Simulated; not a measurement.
# Ba₂SiO₄ seen along its three axes

Ba₂SiO₄ (space group Pnma, No. 62); a = 7.521 Å, b = 5.802 Å and c = 10.256 Å. Cell and atoms were relaxed with r²SCAN.

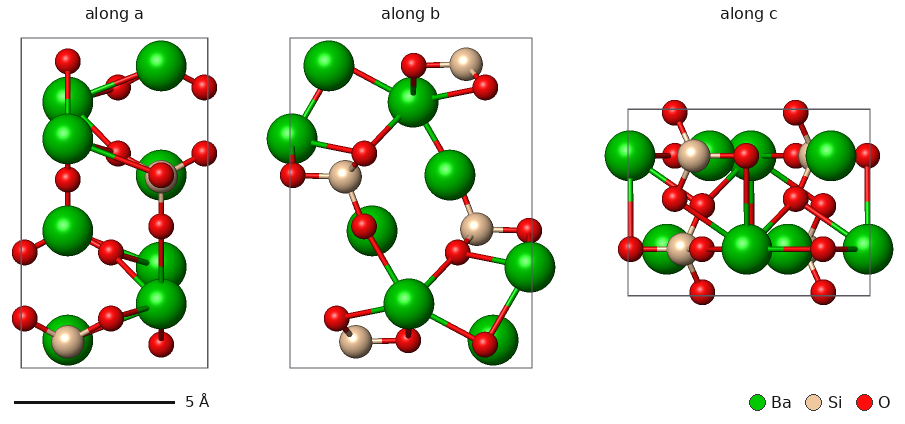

All three outlines are rectangles: b and c (5.80 by 10.26 Å) down a, a and c (7.52 by 10.26 Å) down b and a and b (7.52 by 5.80 Å) down c.

Measured cost: 7.1 min on 4 threads of Arm Neoverse N1, shared host (cell relaxation, r2SCAN, Ba2SiO4, 28 atoms, k-mesh 4×5×3, cutoff 500 eV).
